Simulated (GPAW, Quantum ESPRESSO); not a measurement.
# X-ray absorption near the Ni K edge of ZnNi beside the emission into the same level

ZnNi (space group Pm3̄m, No. 221), with a = 2.908 Å. Nearest to the absorbing atom are eight Zn at 2.52 Å and six Ni at 2.91 Å. GPAW gave the spectrum, with LDA and dipole transitions into the empty bands. The core level stays filled, so the final states are those of the ground state. The lines are broadened by a Gaussian of 1.44 eV full width that widens to 3.5 eV at 25 eV.

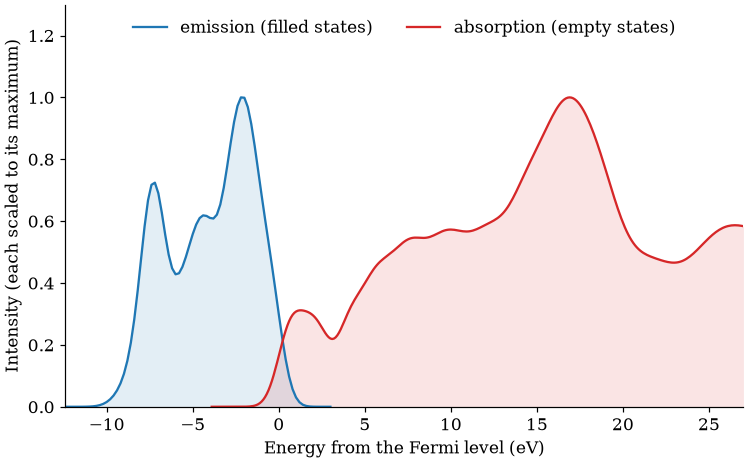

The emission is strongest 2.1 eV below the Fermi level, the absorption 16.9 eV above it. There is no gap on the mesh used, so the filled and empty parts meet. Both parts show the p character at the Ni atom: emission that of the filled bands, absorption that of the empty ones. Such bands belong to the neighbours as well. Quadrupole transitions into the 3d states, which add to the pre-edge, are left out. The run started from a magnetic order, but its moments vanished. The missing core hole would change the absorption, in the first few eV most of all.

Values given without a source come from calculations.

Run times and hardware (LDA, spin-polarised, ZnNi, 2 atoms), all on 4 MPI ranks of Arm Neoverse V2, shared host:

| program | run | k-mesh | cutoff | spectrum's k-mesh | empty bands | wall time |
| --- | --- | --- | --- | --- | --- | --- |
| Quantum ESPRESSO's pw.x | SCF | 9×9×9 | 47 Ry | – | – | 5.9 s |
| GPAW | core-level spectrum | 12×12×12 | 500 eV | 11×11×11 | 23 | – |

[This study's Quantum ESPRESSO runs used version 7.5.]
